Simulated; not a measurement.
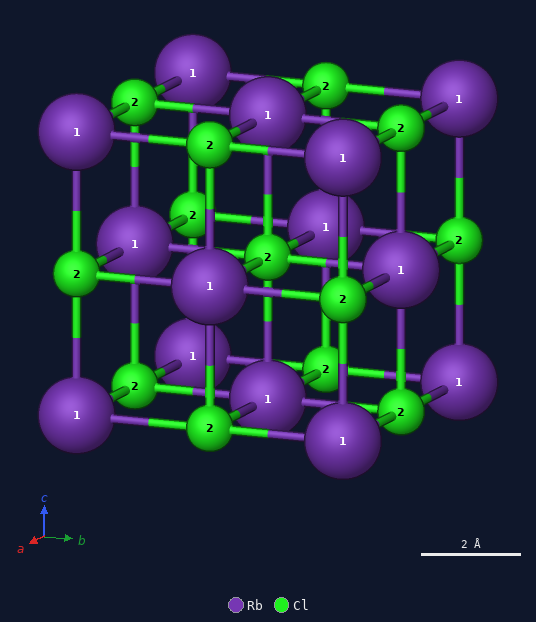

**Figure 1.** The structure as given in the input (ball-and-stick view of the cell 4 times as large as that of the calculation, set on its symmetry axes, seen slightly off an axis; atoms are numbered from 1 in the order of the input). An atom can appear more than once, as a periodic image. Near neighbours in the periodic cell (some may lie outside the picture): Rb has 6 Cl at 2.94 Å; Cl has 6 Rb at 2.94 Å.

# RbCl: elastic-constant calculation

System: RbCl (Fm-3m, 2 atoms in the cell).
Method: DFT, LDA, PAW with the program's default frozen-core files, scalar-relativistic; elastic constants from stresses of strained cells, no spin polarisation.

The structure derives from an entry of the Crystallography Open Database. It belongs to a series of runs on one base structure; here: at 10 GPa, PAW files. Figures and captions count atoms from 1; the log counts them from 0 in places.

**Input**
```yaml
crystal:
  lattice:
    - [0.0, 2.93910827723, 2.93910827723]
    - [2.93910827723, 0.0, 2.93910827723]
    - [2.93910827723, 2.93910827723, 0.0]
  atoms:
    - { symbol: Rb, position: [0.0, 0.0, 0.0] }
    - { symbol: Cl, position: [0.5, 0.5, 0.5] }
kpoints:
  mp_grid: { grid: [6, 6, 6] }
scf:
  occupations: { method: fixed }
hamiltonian:
  xc: lda
  pseudopotentials: { kind: paw }
elastic:
  mode: relaxed_ion
  stencil: two_point
  amplitude: 0.005
```

Launched with:
```bash
dft run input.yaml --threads 1 --pin off --max-ram 2560MiB --backend cpu --events-out ev --progress --plain --runs-dir out
```

**Log**
```
Engine: dft, aarch64-unknown-linux-gnu
Pseudopotentials: kind: paw
Pseudopotential: Rb, paw, valence charge 9, recommended cutoff 420 eV (normal), Rb.paw
Pseudopotential: Cl, paw, valence charge 7, recommended cutoff 420 eV (normal), Cl.paw
Functional definition: SPW92
  exchange = slater_x
  correlation = pw_c
Crystal: 2 atoms, lattice volume = 50.778 Å³
Basis set: ecut = 420 eV, 965 PW (Γ)
Bands: 12, of which v1, the nominal top of the filled ones, is band 8 counted from 1 (7 counted from 0)
Symmetry: 48 space group operations
Space group: Fm-3m (ITA 225), of the structure as read, at distance tolerance 3.7e-5 Å
k-points: 16 of 216
Non-local potential: Rb, projectors of the file, l = 0: 3, l = 1: 2, l = 2: 2
Non-local potential: Cl, projectors of the file, l = 0: 2, l = 1: 2, l = 2: 2
PAW form: soft (Blöchl's): semilocal exchange-correlation on the pseudo side does not see the compensation charge
PAW frozen core: Rb, regenerated for the run's functional, and the local potential with it (the file was generated under x = pbe(κ = 0.804, μ = 0.2195149727645171), c = pbe(β = 0.06672455060314922))
PAW frozen core: Cl, regenerated for the run's functional, and the local potential with it (the file was generated under x = pbe(κ = 0.804, μ = 0.2195149727645171), c = pbe(β = 0.06672455060314922))
PAW one-centre angular grid: Rb, 110 points (default); XC on 64 Gauss nodes
PAW one-centre angular grid: Cl, 110 points (default); XC on 64 Gauss nodes
Initial density: superposition of atomic densities (neutral atoms: chi_scale 0, normalization atom), corrected by the library's trained network
Initial wavefunctions: pseudopotential atomic-orbital guess
Functional: x = slater, c = lda
SCF iter   1: F=—  HF=-4218.420626 eV  |F-HF|=—  |Δ(HF+E_count)|=         —  Δρ=6.75e-3  dr2=2.45e-2  ethr=1.77e-3  ⟨swp⟩=6.1  Hψ=1115  notcnv=0  defer=30
preconditioner: auto → none  [insulator: Δε(μ)=5.112 eV  Ē_g=14.221 eV  n_scr=14 (ndim 8)  ℏωp=19.5 eV  f_vac=0.031  ε∞_Penn≈2.9]
SCF iter   2: F=—  HF=-4218.413786 eV  |F-HF|=—  |Δ(HF+E_count)|=   6.84e-3  Δρ=2.98e-3  dr2=2.21e-3  ethr=1.53e-4  ⟨swp⟩=2.5  Hψ=427  notcnv=0  defer=31
SCF iter   3: F=—  HF=-4218.413296 eV  |F-HF|=—  |Δ(HF+E_count)|=   4.90e-4  Δρ=1.25e-3  dr2=4.20e-4  ethr=1.38e-5  ⟨swp⟩=2.0  Hψ=266  notcnv=0  defer=30
SCF iter   4: F=—  HF=-4218.413206 eV  |F-HF|=—  |Δ(HF+E_count)|=   8.93e-5  Δρ=4.89e-5  dr2=6.29e-7  ethr=2.62e-6  ⟨swp⟩=1.0  Hψ=192  notcnv=0  defer=30
SCF iter   5: F=—  HF=-4218.413216 eV  |F-HF|=—  |Δ(HF+E_count)|=   9.98e-6  Δρ=1.49e-5  dr2=9.55e-8  ethr=3.93e-9  ⟨swp⟩=2.4  Hψ=351  notcnv=0  defer=10
SCF iter   6: F=—  HF=-4218.413216 eV  |F-HF|=—  |Δ(HF+E_count)|=   2.75e-8  Δρ=2.45e-6  dr2=1.78e-9  ethr=5.97e-10  ⟨swp⟩=2.0  Hψ=261  notcnv=0  defer=11
SCF iter   7: F=—  HF=-4218.413216 eV  |F-HF|=—  |Δ(HF+E_count)|=  3.97e-10  Δρ=4.82e-7  dr2=9.17e-11  ethr=1.11e-11  ⟨swp⟩=2.8  Hψ=324  notcnv=0  defer=10
SCF iter   8: F=—  HF=-4218.413216 eV  |F-HF|=—  |Δ(HF+E_count)|=  2.82e-11  Δρ=4.23e-8  dr2=5.87e-13  ethr=5.73e-13 (applied; sched 1.00e-12)  ⟨swp⟩=2.0  Hψ=292  notcnv=0  defer=10
SCF iter   9: F=-4218.413216 eV  HF=-4218.413216 eV  |F-HF|=1.82e-12  |Δ(HF+E_count)|=  9.09e-13  Δρ=6.01e-9  dr2=1.25e-14  ethr=1.00e-12  ⟨swp⟩=8.1  Hψ=1097  notcnv=0
SCF 1 converged in 9 iterations: F = -4218.413216 eV  dr2 = 1.25e-14
  greatest PAW one-centre occupation: 0.974 electrons in one spin orbital (limit 2), on the Rb atom at site 0 (counted from 0), in its partial waves of l = 0
Crystal: 2 atoms, lattice volume = 50.524 Å³
Basis set: ecut = 420 eV, 957 PW (Γ)
Symmetry: 16 space group operations
k-points: 30 of 216
Initial density: handed on by an earlier stage of this run
Initial wavefunctions: those handed on with the density
iter 1 solved again at ethr=2.49e-7 eV; its pass at ethr=3.10e-3 eV (dr2=3.98e-5 eV) is discarded
SCF iter   1: F=—  HF=-4218.396761 eV  |F-HF|=—  |Δ(HF+E_count)|=         —  Δρ=2.12e-4  dr2=2.34e-5  ethr=2.49e-7  ⟨swp⟩=3.0  Hψ=2410  notcnv=0  defer=59
preconditioner: auto → none  [insulator: Δε(μ)=5.200 eV  Ē_g=14.282 eV  n_scr=14 (ndim 8)  ℏωp=19.5 eV  f_vac=0.019  ε∞_Penn≈2.9]
SCF iter   2: F=—  HF=-4218.396753 eV  |F-HF|=—  |Δ(HF+E_count)|=   8.70e-6  Δρ=7.75e-5  dr2=2.51e-6  ethr=1.46e-7  ⟨swp⟩=2.8  Hψ=625  notcnv=0  defer=37
SCF iter   3: F=—  HF=-4218.396745 eV  |F-HF|=—  |Δ(HF+E_count)|=   7.48e-6  Δρ=1.18e-5  dr2=5.46e-8  ethr=1.57e-8  ⟨swp⟩=2.6  Hψ=605  notcnv=0  defer=10
SCF iter   4: F=—  HF=-4218.396749 eV  |F-HF|=—  |Δ(HF+E_count)|=   3.69e-6  Δρ=4.58e-6  dr2=1.06e-8  ethr=3.41e-10  ⟨swp⟩=2.8  Hψ=564  notcnv=0  defer=1
SCF iter   5: F=—  HF=-4218.396749 eV  |F-HF|=—  |Δ(HF+E_count)|=   2.15e-9  Δρ=1.04e-6  dr2=3.19e-10  ethr=6.60e-11  ⟨swp⟩=2.0  Hψ=546  notcnv=0  defer=1
SCF iter   6: F=—  HF=-4218.396749 eV  |F-HF|=—  |Δ(HF+E_count)|=  1.00e-10  Δρ=1.10e-7  dr2=2.81e-12  ethr=1.99e-12  ⟨swp⟩=2.4  Hψ=603  notcnv=0  defer=1
SCF iter   7: F=-4218.396749 eV  HF=-4218.396749 eV  |F-HF|=1.82e-12  |Δ(HF+E_count)|=  1.82e-12  Δρ=9.36e-9  dr2=4.10e-14  ethr=1.00e-12  ⟨swp⟩=3.2  Hψ=1545  notcnv=0
SCF 2 converged in 7 iterations: F = -4218.396749 eV  dr2 = 4.10e-14
Crystal: 2 atoms, lattice volume = 51.032 Å³
iter 1 solved again at ethr=2.50e-10 eV; its pass at ethr=3.10e-3 eV (dr2=3.99e-8 eV) is discarded
SCF iter   1: F=—  HF=-4218.428380 eV  |F-HF|=—  |Δ(HF+E_count)|=         —  Δρ=1.20e-5  dr2=3.89e-8  ethr=2.50e-10  ⟨swp⟩=2.7  Hψ=2243  notcnv=0  defer=35
preconditioner: auto → none  [insulator: Δε(μ)=5.244 eV  Ē_g=14.256 eV  n_scr=14 (ndim 8)  ℏωp=19.4 eV  f_vac=0.023  ε∞_Penn≈2.9]
SCF iter   2: F=—  HF=-4218.428380 eV  |F-HF|=—  |Δ(HF+E_count)|=   1.78e-8  Δρ=4.91e-6  dr2=2.46e-9  ethr=2.43e-10  ⟨swp⟩=2.0  Hψ=566  notcnv=0  defer=36
SCF iter   3: F=—  HF=-4218.428380 eV  |F-HF|=—  |Δ(HF+E_count)|=   7.13e-9  Δρ=2.23e-6  dr2=3.29e-10  ethr=1.53e-11  ⟨swp⟩=2.8  Hψ=556  notcnv=0  defer=36
SCF iter   4: F=—  HF=-4218.428380 eV  |F-HF|=—  |Δ(HF+E_count)|=   2.26e-9  Δρ=4.14e-7  dr2=5.73e-12  ethr=2.06e-12  ⟨swp⟩=2.3  Hψ=535  notcnv=0  defer=36
SCF iter   5: F=—  HF=-4218.428380 eV  |F-HF|=—  |Δ(HF+E_count)|=  9.73e-11  Δρ=5.32e-8  dr2=1.01e-13  ethr=3.58e-14 (applied; sched 1.00e-12)  ⟨swp⟩=2.0  Hψ=447  notcnv=0  defer=36
SCF iter   6: F=-4218.428380 eV  HF=-4218.428380 eV  |F-HF|=1.82e-12  |Δ(HF+E_count)|=  1.82e-12  Δρ=3.47e-9  dr2=5.74e-16  ethr=1.00e-12  ⟨swp⟩=4.0  Hψ=1195  notcnv=0
SCF 3 converged in 6 iterations: F = -4218.428380 eV  dr2 = 5.74e-16
Symmetry: 8 space group operations
k-points: 46 of 216
iter 1 solved again at ethr=2.19e-7 eV; its pass at ethr=3.10e-3 eV (dr2=3.50e-5 eV) is discarded
SCF iter   1: F=—  HF=-4218.413216 eV  |F-HF|=—  |Δ(HF+E_count)|=         —  Δρ=1.14e-4  dr2=4.97e-6  ethr=2.19e-7  ⟨swp⟩=3.1  Hψ=3652  notcnv=0  defer=92
preconditioner: auto → none  [insulator: Δε(μ)=5.238 eV  Ē_g=14.268 eV  n_scr=14 (ndim 8)  ℏωp=19.5 eV  f_vac=0.021  ε∞_Penn≈2.9]
SCF iter   2: F=—  HF=-4218.413215 eV  |F-HF|=—  |Δ(HF+E_count)|=   1.12e-6  Δρ=4.82e-5  dr2=7.60e-7  ethr=3.11e-8  ⟨swp⟩=2.0  Hψ=881  notcnv=0  defer=53
SCF iter   3: F=—  HF=-4218.413211 eV  |F-HF|=—  |Δ(HF+E_count)|=   4.28e-6  Δρ=5.49e-6  dr2=6.46e-9  ethr=4.75e-9  ⟨swp⟩=2.4  Hψ=922  notcnv=0  defer=8
SCF iter   4: F=—  HF=-4218.413211 eV  |F-HF|=—  |Δ(HF+E_count)|=   4.79e-9  Δρ=3.46e-7  dr2=4.50e-11  ethr=4.04e-11  ⟨swp⟩=2.5  Hψ=924  notcnv=0  defer=8
SCF iter   5: F=—  HF=-4218.413211 eV  |F-HF|=—  |Δ(HF+E_count)|=  1.73e-11  Δρ=8.17e-8  dr2=3.53e-12  ethr=2.81e-13 (applied; sched 1.00e-12)  ⟨swp⟩=2.0  Hψ=884  notcnv=0  defer=8
SCF iter   6: F=—  HF=-4218.413211 eV  |F-HF|=—  |Δ(HF+E_count)|=    0.00e0  Δρ=2.60e-8  dr2=2.30e-13  ethr=2.20e-14 (applied; sched 1.00e-12)  ⟨swp⟩=2.0  Hψ=874  notcnv=0  defer=8
SCF iter   7: F=-4218.413211 eV  HF=-4218.413211 eV  |F-HF|=0.00e0  |Δ(HF+E_count)|=    0.00e0  Δρ=6.61e-9  dr2=5.54e-15  ethr=1.00e-12  ⟨swp⟩=4.8  Hψ=1851  notcnv=0
SCF 4 converged in 7 iterations: F = -4218.413211 eV  dr2 = 5.54e-15
iter 1 solved again at ethr=7.52e-12 eV; its pass at ethr=3.10e-3 eV (dr2=1.20e-9 eV) is discarded
SCF iter   1: F=—  HF=-4218.413211 eV  |F-HF|=—  |Δ(HF+E_count)|=         —  Δρ=5.13e-6  dr2=9.84e-10  ethr=7.52e-12  ⟨swp⟩=3.3  Hψ=3698  notcnv=0  defer=57
preconditioner: auto → none  [insulator: Δε(μ)=5.238 eV  Ē_g=14.269 eV  n_scr=14 (ndim 8)  ℏωp=19.5 eV  f_vac=0.021  ε∞_Penn≈2.9]
SCF iter   2: F=—  HF=-4218.413211 eV  |F-HF|=—  |Δ(HF+E_count)|=   1.26e-8  Δρ=2.55e-6  dr2=1.62e-10  ethr=6.15e-12  ⟨swp⟩=2.4  Hψ=760  notcnv=0  defer=57
SCF iter   3: F=—  HF=-4218.413211 eV  |F-HF|=—  |Δ(HF+E_count)|=   4.11e-9  Δρ=4.64e-7  dr2=5.96e-12  ethr=1.01e-12  ⟨swp⟩=1.0  Hψ=552  notcnv=0  defer=57
SCF iter   4: F=—  HF=-4218.413211 eV  |F-HF|=—  |Δ(HF+E_count)|=  1.39e-10  Δρ=2.43e-8  dr2=4.11e-13  ethr=3.72e-14 (applied; sched 1.00e-12)  ⟨swp⟩=2.5  Hψ=793  notcnv=0  defer=57
SCF iter   5: F=-4218.413211 eV  HF=-4218.413211 eV  |F-HF|=1.82e-12  |Δ(HF+E_count)|=  2.73e-12  Δρ=5.39e-9  dr2=5.80e-15  ethr=1.00e-12  ⟨swp⟩=5.0  Hψ=1938  notcnv=0
SCF 5 converged in 5 iterations: F = -4218.413211 eV  dr2 = 5.80e-15
SCF converged after 9 iterations
Free energy (F): -4218.413216 eV
Harris-Foulkes:  -4218.413216 eV  (|F-HF|=1.82e-12)
Internal energy: -4218.413216 eV  (E = F + TS)
E sigma→0 (E₀):  -4218.413216 eV
Fermi energy:    3.599401 eV
--- Per-component energies (eV) ---
  E_band       = -62.535832
  E_kinetic    = 360.681637
  E_local      = -673.794302  (includes V_loc(G=0)·N_el)
  E_nonlocal   = 208.600353
  E_hartree    = 171.107422
  E_xc         = -238.144978
  E_vxc        = -261.951168  (∫ρ·V_xc dr)
  E_paw        = -3149.109465  (= ΣΔE_a)
  E_vpaw       = -38.287297  (= ΣTr[D̂ρ^β])
  E_aug_tail   = 0.000098  (compensation charges beyond the density's cutoff)
  E_ewald      = -898.215731
  E_core_change = 0.461751  (= ΣΔE_core)
  E_smearing   = -0.000000  (= −TS)
  E_closure    = 0.000000  (closes the sum)
  Σ components = -4218.413216   (vs F -4218.413216, Δ=0.00e0)
--- Forces (eV/Å), atoms counted from 1 ---
  atom   1  Rb    -0.00000000     0.00000000     0.00000000
  atom   2  Cl     0.00000000    -0.00000000     0.00000000
  max |Σ_I F_I| component: 1.00e-29 eV/Å
--- Stress (GPa, compression-positive) ---
        9.972537       0.000000       0.000000
        0.000000       9.972537      -0.000000
        0.000000       0.000000       9.972537
  P = ⅓ Tr σ = 9.9725 GPa (99.725 kbar)
--- Band table (eV; the first three rows and the last of 16) ---
  k-point 0: bands = ["-19.7367", "-8.7641", "-3.7518", "-3.7518", "-3.7518", "3.5776", "3.5776", "3.5776", "9.3843", "11.2237", "11.2237", "11.2237"]
  k-point 1: bands = ["-19.7138", "-8.8513", "-3.7550", "-3.7550", "-3.6904", "3.0869", "3.3486", "3.3486", "10.2664", "11.0924", "11.7084", "11.7084"]
  k-point 2: bands = ["-19.6675", "-9.0212", "-3.7602", "-3.7602", "-3.5698", "2.3055", "2.9403", "2.9403", "11.2802", "12.0170", "13.0819", "13.0819"]
  k-point 15: bands = ["-19.6200", "-8.8174", "-4.5254", "-4.2511", "-3.7577", "2.8852", "3.4839", "3.5173", "9.9425", "12.5965", "13.7369", "14.6999"]
--- Elastic constants: 2 strain directions × 2 members + reference (group order 48) ---
  dense FFT box of the reference and of every strained cell: 30×30×30
  strains applied: 11, 23; error gains: componentwise 1.00 (the most a stress slope's error grows in a printed constant), spectral 1.73 (1 for all six strains in a standard setting)
  C = ∂σ_k/∂η_j (tension-positive GPa; Voigt order 11 22 33 23 13 12):
       164.839     16.741     16.741      0.000     -0.000     -0.000
        16.741    164.839     16.741      0.000      0.000      0.000
        16.741     16.741    164.839      0.000      0.000      0.000
         0.000     -0.000     -0.000     -3.451      0.000      0.000
         0.000     -0.000     -0.000     -0.000     -3.451      0.000
         0.000     -0.000     -0.000     -0.000     -0.000     -3.451
  reference stress σ⁰ (GPa):     -9.973     -9.973     -9.973      0.000     -0.000     -0.000
  C* (energy form; C + prestress term) asymmetry max|C*_kj − C*_jk| = 8.882e-15 GPa — a small one proves nothing (zero by symmetry where the batch's group is 432, −43m or m−3m); a large one is finite-difference/SCF noise where every solve meets its electron count
  moduli (Voigt/Reuss/Hill, GPa): K = 66.11/66.11/66.11   G = 27.55/-5.94/10.81   E = 30.74   ν = 0.422
  mechanically stable: NO (min eigenvalue of sym C = -3.45 GPa)
  strain η (Voigt 11):  stress-route row diagonal C_11 = 164.84 GPa, energy-path curvature d²(F+E_count+ΔE)/dδ²/Ω₀ = 164.80 GPa
         δ    σ_11 (GPa)             F (eV)   n_scf  n_hpsi   n_pw
    -5.000e-3     -10.8198       -4218.3967488       7    7320   1002   relax 0 steps, max|allowed force component| 1.08e-30 eV/Å
     5.000e-3      -9.1714       -4218.4283799       6    5964   1018   relax 0 steps, max|allowed force component| 5.92e-31 eV/Å
  strain η (Voigt 23):  stress-route row diagonal C_44 = -3.45 GPa, energy-path curvature d²(F+E_count+ΔE)/dδ²/Ω₀ = 1.53 GPa
         δ    σ_23 (GPa)             F (eV)   n_scf  n_hpsi   n_pw
    -5.000e-3       0.0173       -4218.4132106       7   10634   1010   relax 0 steps, max|allowed force component| 1.97e-31 eV/Å
     5.000e-3      -0.0173       -4218.4132106       5    8385   1010   relax 0 steps, max|allowed force component| 6.75e-30 eV/Å
```

**File elastic.tsv**
```
# convention: tension-positive GPa; Voigt order 11 22 33 23 13 12; engineering shear strains; stresses and constants hold the Pulay correction, whose part of sigma0, of c and of each member's stress the lines and columns named pulay_correction_..._gpa give (of
# sigma0_gpa = -9.9725369145e0 -9.9725369145e0 -9.9725369145e0 0.0000000000e0 -9.2644447322e-17 -1.3896667098e-16
# pulay_correction_sigma0_gpa = -3.5424061700e-3 -3.5424061700e-3 -3.5424061700e-3 -2.8272841590e-21 -7.0682103975e-22 1.4136420795e-21
# c_energy_asymmetry_gpa = 8.8817841970e-15
# group_order = 48
# error_gain_componentwise = 1.0000000000e0	error_gain_spectral = 1.7320508076e0
# k_voigt_gpa = 6.6107137386e1	k_reuss_gpa = 6.6107137386e1	k_hill_gpa = 6.6107137386e1
# g_voigt_gpa = 2.7549181255e1	g_reuss_gpa = -5.9357085304e0	g_hill_gpa = 1.0806736362e1
# youngs_gpa = 3.0744888692e1	poisson = 4.2248721820e-1
# min_eigenvalue_gpa = -3.4507805806e0	stable = false
# k	c_k1_gpa	c_k2_gpa	c_k3_gpa	c_k4_gpa	c_k5_gpa	c_k6_gpa	c_energy_k1_gpa	c_energy_k2_gpa	c_energy_k3_gpa	c_energy_k4_gpa	c_energy_k5_gpa	c_energy_k6_gpa	pulay_correction_c_k1_gpa	pulay_correction_c_k2_gpa	pulay_correction_c_k3_gpa	pulay_correction_c_k4_gpa	pu
```

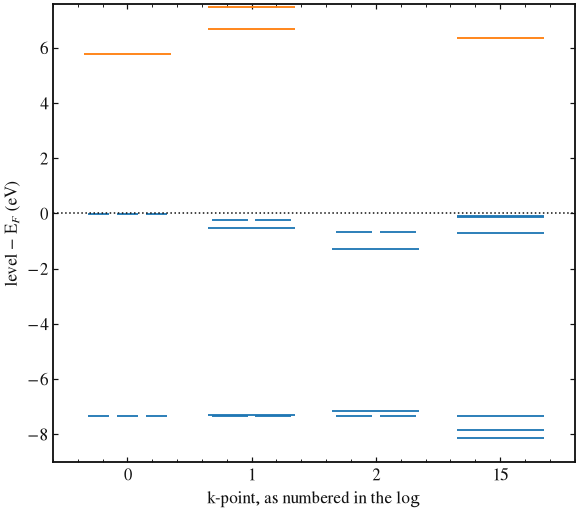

**Figure 2.** Kohn–Sham levels near the Fermi level (dotted) at the few k-points that the log prints; levels within 0.02 eV of each other stand side by side. Among these points the highest filled and lowest empty levels are 5.81 eV apart; the gap on the full mesh, 5.24 eV, has an edge at a point that isn't printed.

**Results in brief**

| quantity | value |
| --- | --- |
| outcome | converged |
| space group (tolerance 0.01 Å) | Fm-3m (225) |
| electrons treated | 16 |
| free energy | −4218.4132 eV |
| Fermi energy | 3.599 eV |
| gap on the k-point mesh | 5.24 eV |
| pressure | 9.97 GPa |
| largest force (length of the vector) | under 0.001 eV/Å |
| hardware | 1 thread of Arm Neoverse V2, 24 GiB of memory available, shared host |
| wall time | 4.3 s |
| peak memory | 0.3 GiB |

**Notes**

The cell is under a pressure of 10.0 GPa at this level, so it is not at its equilibrium volume.
